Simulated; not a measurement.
## Single-point calculation of Pt₂W

The run: single-point calculation of Pt₂W (Immm, 3 atoms in the cell). Method and program: DFT PBE, spin-orbit coupling, plane waves, PAW.

The structure derives from a Materials Project entry. It belongs to a series of runs on one base structure; here: spin-orbit coupling: bands, spin texture, Fermi surface.

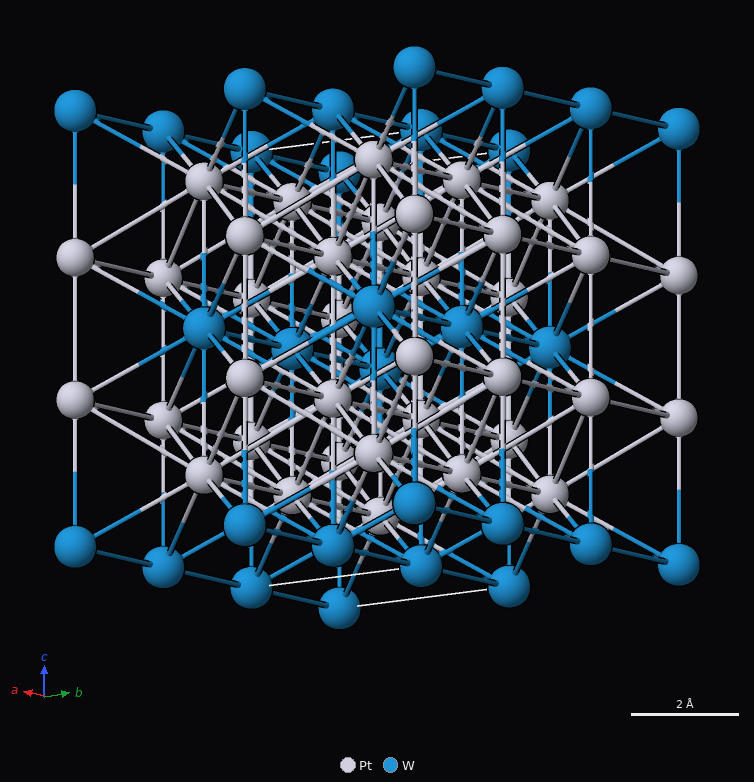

*The input geometry (ball-and-stick view of the cell 2 times as large as that of the calculation, set on its symmetry axes, repeated 3 × 2 × 1, seen at an oblique angle). An atom can appear more than once, as a periodic image.*

Near neighbours in the periodic cell (some may lie outside the picture): Pt has 7 Pt at 2.71 to 2.82 Å and 5 W at 2.77 to 2.80 Å; W has 10 Pt at 2.77 to 2.80 Å and 2 W at 2.77 Å.

## Input
```yaml
crystal:
  lattice:
    - [-1.3863667527, 1.9822037087, 4.153264311]
    - [1.3863667527, -1.9822037087, 4.153264311]
    - [1.3863667527, 1.9822037087, -4.153264311]
  atoms:
    - { symbol: Pt, position: [0.6632247, 0.6632247, 0.0] }
    - { symbol: Pt, position: [0.3367753, 0.3367753, 0.0] }
    - { symbol: W, position: [0.0, 0.0, 0.0] }
basis:
  ecutwfc: 420
  ecutrho_ratio: 4
kpoints:
  mp_grid: { grid: [12, 12, 12] }
  band_path:
    path:
      - [[0.0, 0.0, 0.0], [0.5, 0.5, -0.5], [0.2778559, 0.7221441, -0.2778559]]
      - [[-0.2778559, 0.2778559, 0.2778559], [0.0, 0.0, 0.0], [0.30694524, -0.30694524, 0.30694524]]
      - [[0.69305476, 0.30694524, -0.30694524], [0.5, 0.5, -0.5]]
      - [[0.0, 0.0, 0.0], [0.0, 0.5, 0.0], [0.25, 0.25, 0.25], [0.5, 0.0, 0.0], [0.0, 0.0, 0.0], [0.0, 0.0, 0.5], [0.25, 0.25, 0.25]]
    npoints: 10
hamiltonian:
  xc: pbe
scf:
  occupations: { method: gaussian, width: 0.05 }
output:
  forces: true
  stress: true
  eigenvalues: true
  populations: true
  eigenstates:
    nscf_kmesh: { grid: [18, 18, 18] }
    de_dk: true
    e_range: [-2.5, 2.5]
  write_density: true
  write_potential: true
  elf: true
  volumetric_format: npy
magnetization:
  noncollinear: true
  spin_orbit: true
```

Run on 4 threads of Arm Neoverse V1, 24 GiB of memory available, shared host.

Run as:
```bash
dft run input.yaml --threads 4 --pin off --max-ram 9216MiB --backend cpu --events-out ev --progress --plain --runs-dir out
```

## The program's output
```
Engine: dft, aarch64-unknown-linux-gnu
Pseudopotentials: kind: paw_fr
Pseudopotential: Pt, paw_fr, valence charge 18, recommended cutoff 420 eV (normal), Pt.paw#standard-fr
Pseudopotential: W, paw_fr, valence charge 14, recommended cutoff 420 eV (normal), W.paw#standard-fr
Functional definition: PBE
  parameter kappa = 0.804
  parameter beta = 0.06672455060314922
  exchange = pbe_x(kappa = kappa, mu = beta*pi^2/3)
  correlation = pbe_c(beta = beta)
non-collinear run that drives no moment, with spin-orbit: no starting moment large enough to seed its density (crystal.atoms[].spin), no starting occupations that ask for one, no magnetisation constraint and no magnetic field, so the semilocal B_xc is pinned to zero
Crystal: 3 atoms, lattice volume = 45.654 Å³
Basis set: ecut = 420 eV, 883 PW (Γ), exchange–correlation on 72×72×72 points (8 copies of the dense FFT grid, shifted against one another)
Bands: 60, of which v1, the nominal top of the filled ones, is band 50 counted from 1 (49 counted from 0)
Symmetry: 8 space group operations + 8 with time reversal
Magnetic group: BNS 71.534 (UNI 632), of the structure as read, at distance tolerance 3.6e-5 Å
k-points: 280 of 1728
Projection manifold: j_resolved (fully-relativistic pseudo-atomic orbitals)
Non-local potential: Pt, projectors of the file, l = 0: 3, l = 1: 4, l = 2: 4, l = 3: 2
Non-local potential: W, projectors of the file, l = 0: 3, l = 1: 4, l = 2: 4, l = 3: 2
PAW form: soft (Blöchl's): semilocal exchange-correlation on the pseudo side does not see the compensation charge
PAW one-centre angular grid: Pt, 590 points (default); XC on 64 Gauss nodes
PAW one-centre angular grid: W, 590 points (default); XC on 64 Gauss nodes
Initial density: superposition of atomic densities (chi_scale 0.1, normalization cell, long waves kept (reshape's long-wave potential 0.00 eV rms))
Initial wavefunctions: pseudopotential atomic-orbital guess
Functional: x = pbe(κ = 0.804, μ = 0.2195149727645171), c = pbe(β = 0.06672455060314922)
SCF iter   1: F=—  HF=-35527.301354 eV  |F-HF|=—  |Δ(HF+E_count)|=         —  Δρ=1.13e-1  dr2=8.16e0  dr2_m=0.00e0 (ungated)  ethr=3.10e-3  |M|=0.00e0 ∫|m|=0.00e0 μB  |m|>n=0.0e0 m-floor=0.0e0 τ_xc=0.0e0  β_m=0.30  ⟨swp⟩=5.8  Hψ=34350  notcnv=0  defer=20
preconditioner: auto → Kerker (q_TF=auto, 2.770 Å⁻¹)  [metal: Δε(μ)=0.007 eV  Ē_g=6.660 eV  σ=0.050 eV  W_gap=0.08  n_scr=18 (ndim 8)  ℏωp=28.0 eV  f_vac=0.000  D(μ)=1.44/eV (n_scr^D=10)]
spin=Noncollinear: Kerker preconditioning applied to the charge; magnetization (m_x, m_y, m_z) channels mix plain (no charge-response kernel on spin).
SCF iter   2: F=—  HF=-35526.193735 eV  |F-HF|=—  |Δ(HF+E_count)|=    1.11e0  Δρ=6.08e-2  dr2=1.73e0  dr2_m=0.00e0 (ungated)  ethr=3.10e-3  |M|=0.00e0 ∫|m|=0.00e0 μB  |m|>n=0.0e0 m-floor=0.0e0 τ_xc=0.0e0  β_m=0.42  ⟨swp⟩=2.3  Hψ=13830  notcnv=0  defer=1050
SCF iter   3: F=—  HF=-35525.782653 eV  |F-HF|=—  |Δ(HF+E_count)|=   4.11e-1  Δρ=2.55e-2  dr2=2.36e-1  dr2_m=0.00e0 (ungated)  ethr=3.10e-3  |M|=0.00e0 ∫|m|=0.00e0 μB  |m|>n=0.0e0 m-floor=0.0e0 τ_xc=0.0e0  β_m=0.65  ⟨swp⟩=2.0  Hψ=11795  notcnv=0  defer=1050
SCF iter   4: F=—  HF=-35525.726010 eV  |F-HF|=—  |Δ(HF+E_count)|=   5.66e-2  Δρ=4.68e-3  dr2=6.05e-3  dr2_m=0.00e0 (ungated)  ethr=4.72e-4  |M|=0.00e0 ∫|m|=0.00e0 μB  |m|>n=0.0e0 m-floor=0.0e0 τ_xc=0.0e0  β_m=0.82  ⟨swp⟩=2.1  Hψ=14357  notcnv=0  defer=1048
SCF iter   5: F=—  HF=-35525.726143 eV  |F-HF|=—  |Δ(HF+E_count)|=   1.32e-4  Δρ=1.02e-3  dr2=9.42e-4  dr2_m=0.00e0 (ungated)  ethr=1.21e-5  |M|=0.00e0 ∫|m|=0.00e0 μB  |m|>n=0.0e0 m-floor=0.0e0 τ_xc=0.0e0  β_m=0.91  ⟨swp⟩=2.7  Hψ=14189  notcnv=0  defer=1038
SCF iter   6: F=—  HF=-35525.726071 eV  |F-HF|=—  |Δ(HF+E_count)|=   7.19e-5  Δρ=1.67e-4  dr2=1.98e-5  dr2_m=0.00e0 (ungated)  ethr=1.88e-6  |M|=0.00e0 ∫|m|=0.00e0 μB  |m|>n=0.0e0 m-floor=0.0e0 τ_xc=0.0e0  β_m=0.95  ⟨swp⟩=1.9  Hψ=8768  notcnv=0  defer=1038
SCF iter   7: F=—  HF=-35525.726064 eV  |F-HF|=—  |Δ(HF+E_count)|=   7.14e-6  Δρ=2.79e-5  dr2=3.68e-7  dr2_m=0.00e0 (ungated)  ethr=3.95e-8  |M|=0.00e0 ∫|m|=0.00e0 μB  |m|>n=0.0e0 m-floor=0.0e0 τ_xc=0.0e0  β_m=0.98  ⟨swp⟩=2.1  Hψ=11005  notcnv=0  defer=1038
SCF iter   8: F=—  HF=-35525.726006 eV  |F-HF|=—  |Δ(HF+E_count)|=   5.79e-5  Δρ=4.69e-6  dr2=8.98e-9  dr2_m=0.00e0 (ungated)  ethr=7.36e-10  |M|=0.00e0 ∫|m|=0.00e0 μB  |m|>n=0.0e0 m-floor=0.0e0 τ_xc=0.0e0  β_m=0.99  ⟨swp⟩=2.2  Hψ=11388  notcnv=0  defer=1038
SCF iter   9: F=—  HF=-35525.726006 eV  |F-HF|=—  |Δ(HF+E_count)|=  4.66e-10  Δρ=9.19e-7  dr2=3.44e-10  dr2_m=0.00e0 (ungated)  ethr=1.80e-11  |M|=0.00e0 ∫|m|=0.00e0 μB  |m|>n=0.0e0 m-floor=0.0e0 τ_xc=0.0e0  β_m=0.99  ⟨swp⟩=2.4  Hψ=12047  notcnv=0  defer=1038
SCF iter  10: F=-35525.726006 eV  HF=-35525.726006 eV  |F-HF|=0.00e0  |Δ(HF+E_count)|=  7.28e-12  Δρ=1.68e-7  dr2=9.65e-12  dr2_m=0.00e0 (ungated)  ethr=1.00e-12  |M|=0.00e0 ∫|m|=0.00e0 μB  |m|>n=0.0e0 m-floor=0.0e0 τ_xc=0.0e0  ⟨swp⟩=9.8  Hψ=44791  notcnv=0
SCF 1 converged in 10 iterations: F = -35525.726006 eV  dr2 = 9.65e-12
  greatest PAW one-centre occupation: 1.000 electrons in one spin orbital (limit 2), on the Pt atom at site 1 (counted from 0), in its partial waves of l = 0
```

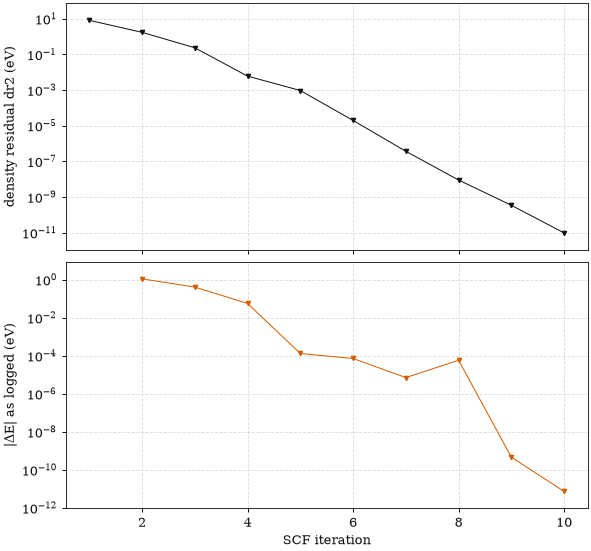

*Convergence of the self-consistent field: density residual dr2 and size of the energy change against the SCF iteration.*

The residual falls at every step.

```
NSCF: frozen V_eff on 114 k-points
NSCF: frozen V_eff on 865 k-points
SCF converged after 10 iterations
Magnetization: |M| = 0.0000 μB,  M = (+0.0000, +0.0000, +0.0000) μB
Absolute magnetization: 0.0000 μB (∫|m|)
  site 0: m = (+0.0000, +0.0000, +0.0000) μB, |m| = 0.0000 μB  (R = 1.12 Å)
  site 1: m = (+0.0000, +0.0000, +0.0000) μB, |m| = 0.0000 μB  (R = 1.12 Å)
  site 2: m = (+0.0000, +0.0000, +0.0000) μB, |m| = 0.0000 μB  (R = 1.14 Å)
Free energy (F): -35525.726006 eV
Harris-Foulkes:  -35525.726006 eV  (|F-HF|=0.00e0)
Internal energy: -35525.724210 eV  (E = F + TS)
E sigma→0 (E₀):  -35525.725108 eV
Entropy (-TS):   -0.001796 eV (-0.599 meV/atom)
Fermi energy:    23.797434 eV
--- Per-component energies (eV) ---
  E_band       = -350.395502
  E_kinetic    = 1725.802577
  E_local      = -3588.063246  (includes V_loc(G=0)·N_el)
  E_nonlocal   = 368.199717
  E_hartree    = 1340.505017
  E_xc         = -792.409337
  E_vxc        = -847.489102  (∫ρ·V_xc dr)
  E_paw        = -27542.798272  (= ΣΔE_a)
  E_vpaw       = -689.855802  (= ΣTr[D̂ρ^β])
  E_aug_tail   = 0.000276  (compensation charges beyond the density's cutoff)
  E_ewald      = -7036.960943
  E_smearing   = -0.001796  (= −TS)
  E_closure    = 0.000000  (closes the sum)
  Σ components = -35525.726006   (vs F -35525.726006, Δ=0.00e0)
--- Forces (eV/Å), atoms counted from 1 ---
  atom   1  Pt     0.00000000     0.00000000     0.04276560
  atom   2  Pt     0.00000000    -0.00000000    -0.04276560
  atom   3  W      0.00000000     0.00000000     0.00000000
  max |Σ_I F_I| component: 4.93e-32 eV/Å
--- Stress (GPa, compression-positive) ---
        5.508713       0.000000       0.000000
        0.000000       3.833412      -0.000000
        0.000000      -0.000000       4.494283
  P = ⅓ Tr σ = 4.6121 GPa (46.121 kbar)
--- Band table (eV; the first three rows and the last of 280) ---
  k-point 0: bands = ["-75.1139", "-75.1139", "-75.0882", "-75.0882", "-50.6403", "-50.6403", "-40.4654", "-40.4654", "-40.3856", "-40.3856", "-25.6571", "-25.6571", "-25.4198", "-25.4198", "-25.3915", "-25.3915", "-25.2834", "-25.2834", "-21.9910", "-21.9910", "-12.3545", "-12.3545", "-11.9311", "-11.9311", "13.2566", "13.2566", "17.3656", "17.3656", "17.9261", "17.9261", "18.4328", "18.4328", "18.6330", "18.6330", "19.3674", "19.3674", "19.5015", "19.5015", "19.8906", "19.8906", "20.6952", "20.6952", "21.2347", "21.2347", "21.6156", "21.6156", "21.7322", "21.7322", "22.5710", "22.5710", "23.0552", "23.0552", "25.2693", "25.2693", "26.4026", "26.4026", "27.7347", "27.7347", "29.9128", "29.9128"]
  k-point 1: bands = ["-75.1126", "-75.1126", "-75.0880", "-75.0880", "-50.6370", "-50.6370", "-40.4657", "-40.4657", "-40.3898", "-40.3898", "-25.6513", "-25.6513", "-25.4383", "-25.4383", "-25.3866", "-25.3866", "-25.3000", "-25.3000", "-21.9983", "-21.9983", "-12.3489", "-12.3489", "-11.9748", "-11.9748", "13.5459", "13.5459", "17.5336", "17.5336", "18.0600", "18.0600", "18.3927", "18.3927", "18.5368", "18.5368", "19.2051", "19.2051", "19.3663", "19.3663", "19.9284", "19.9284", "20.7693", "20.7693", "21.0010", "21.0010", "21.4103", "21.4103", "21.7089", "21.7089", "23.0762", "23.0762", "23.1614", "23.1614", "25.0245", "25.0245", "26.3250", "26.3250", "28.3625", "28.3625", "30.1986", "30.1986"]
  k-point 2: bands = ["-75.1089", "-75.1089", "-75.0876", "-75.0876", "-50.6278", "-50.6278", "-40.4666", "-40.4666", "-40.4012", "-40.4012", "-25.6363", "-25.6363", "-25.4711", "-25.4711", "-25.3946", "-25.3946", "-25.3405", "-25.3405", "-22.0185", "-22.0185", "-12.3331", "-12.3331", "-12.0914", "-12.0914", "14.3394", "14.3394", "17.9051", "17.9051", "18.1036", "18.1036", "18.2430", "18.2430", "18.4072", "18.4072", "19.1051", "19.1051", "19.2346", "19.2346", "19.7472", "19.7472", "20.6117", "20.6117", "20.9623", "20.9623", "21.6735", "21.6735", "21.8312", "21.8312", "23.2850", "23.2850", "23.5424", "23.5424", "24.6670", "24.6670", "25.9595", "25.9595", "29.7625", "29.7625", "30.1728", "30.1728"]
  k-point 279: bands = ["-75.1061", "-75.1061", "-75.0960", "-75.0960", "-50.6406", "-50.6406", "-40.4427", "-40.4427", "-40.4080", "-40.4080", "-25.5804", "-25.5804", "-25.4990", "-25.4990", "-25.3909", "-25.3909", "-25.2813", "-25.2813", "-21.9885", "-21.9885", "-12.3647", "-12.3647", "-11.9306", "-11.9306", "15.8052", "15.8052", "15.9824", "15.9824", "16.3664", "16.3664", "16.8881", "16.8881", "18.3025", "18.3025", "19.2577", "19.2577", "19.6691", "19.6691", "20.6903", "20.6903", "20.8698", "20.8698", "21.1233", "21.1233", "21.9863", "21.9863", "22.1054", "22.1054", "22.8912", "22.8912", "25.0589", "25.0589", "25.5161", "25.5161", "25.6493", "25.6493", "26.1253", "26.1253", "26.8822", "26.8822"]
--- Löwdin populations: 3 sites ---
  site symbol       q [e]
     0     Pt     17.8022
     1     Pt     17.8022
     2      W     13.8555
  spilling = 0.010801 (of n_electrons = 50.000000)
--- Fermi surface from the table of eigenstates, both spin states counted (twice the sheets' area in a run without spin) ---
  How far the three rows differ hints at the mesh's error and does not bound it.
  reading                E - E_F (eV)   area (Å⁻²)  resistivity times mean free path along x, y, z (Ω·m²), under one mean free path over the surface
  by tetrahedra               -0.0158       32.886  5.2085e-16  1.1969e-15  2.1200e-15
  by the states' slopes  not read: the table lacks a row of a band that the level cuts (widen output.eigenstates.e_range, raise output.eigenstates.top_band)
  on every second point       -0.0395       31.198  5.5533e-16  1.2331e-15  2.2233e-15
```

## File populations.tsv
```
# site	symbol	l	j	q
# orbitals = lowdin
# n_electrons = 50.000000
# spilling = 0.010801
0	Pt	0_5S	0.5	1.977466
0	Pt	0_6S	0.5	0.998377
0	Pt	1_5P	0.5	1.998836
0	Pt	1_5P	1.5	3.996047
0	Pt	2_5D	1.5	3.668437
0	Pt	2_5D	2.5	5.163072
1	Pt	0_5S	0.5	1.977466
1	Pt	0_6S	0.5	0.998377
1	Pt	1_5P	0.5	1.998836
1	Pt	1_5P	1.5	3.996047
1	Pt	2_5D	1.5	3.668437
1	Pt	2_5D	2.5	5.163072
2	W	0_5S	0.5	1.975174
2	W	0_6S	0.5	0.918239
2	W	1_5P	0.5	1.998658
2	W	1_5P	1.5	3.995520
2	W	2_5D	1.5	2.168411
2	W	2_5D	2.5	2.799494
```

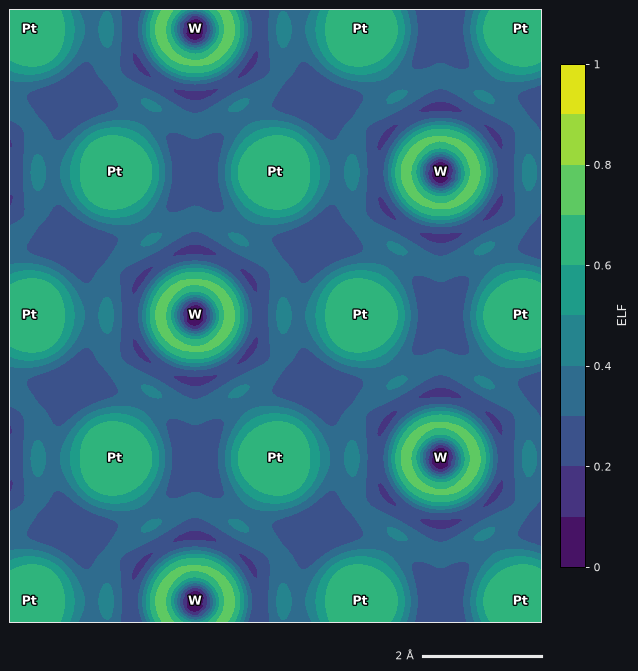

*ELF on the (11̄0) plane of the conventional cell.*

Pt–Pt (2.71 Å): the ELF is about 0.25 at the midpoint (no shared electron pair). Pt–W (2.77 Å): the ELF is about 0.40 at the midpoint, as expected for nearly free electrons, as in a simple metal. Pt–Pt (2.82 Å): the ELF is about 0.25 at the midpoint; no localised pair between them. The strong features right at Pt and W lie inside the PAW spheres (semicore, d or f shells) and say nothing about bonding. Core electrons are frozen (PAW), so the fields are smoothed inside the atomic spheres.

## Summary

```csv
quantity,value
outcome,converged
space group (tolerance 0.01 Å),Immm (71)
electrons treated,50
free energy,−35525.7260 eV
Fermi energy,23.797 eV
gap on the k-point mesh,none (metallic)
net moment of the cell,0.00 μB
integrated absolute moment,0.00 μB
pressure,4.61 GPa
largest force (length of the vector),0.043 eV/Å
wall time,4.5 min (CPU time 18 min)
peak memory,2.6 GiB
```
